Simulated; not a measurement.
# Which transitions make the dielectric constant of MgI₂?

MgI₂ in the trigonal space group P3̄m1; a = 4.140 Å and c = 6.880 Å. The response was computed with PBE, from independent transitions between the bands, on a mesh of 15 × 15 × 7 k-points, with Gaussian lines of 0.25 eV full width. The field points across the optic axis.

All transitions between bands add to the electrons' share of the dielectric constant, ε∞, each weighted by the inverse of its energy.

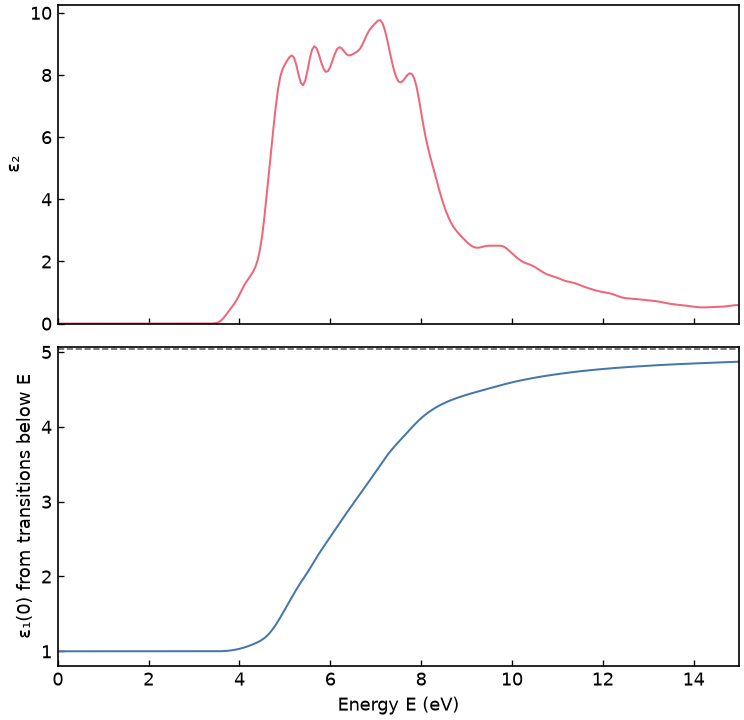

The lower curve adds up the transitions by ε₁(0) = 1 + (2/π) ∫ ε₂(E)/E dE, from zero to the energy on the axis. The dashed line marks where the run's own curve of ε₁ starts, 5.03. Half of what exceeds 1 is reached at 6.6 eV; transitions above 10 eV add 0.44. The integral ends at 4.87, so a small part comes from transitions beyond the plot. Weighted with E instead of 1/E, the same integral counts electrons: up to 15 eV it comes to 14.3 electrons for each MgI₂.

Local fields, left out here, as a rule lower ε∞. Excitons are missing, so measured absorption is stronger near its onset. PBE as a rule gives too small a gap, and with it too large a dielectric constant. Spin–orbit coupling, sizeable for I, isn't included.

Run time: 77 s on 4 threads of Arm Neoverse V2, shared host (SCF and optical response, PBE, MgI2, 3 atoms, k-mesh 6×6×4, cutoff 420 eV, dense mesh 15×15×7).
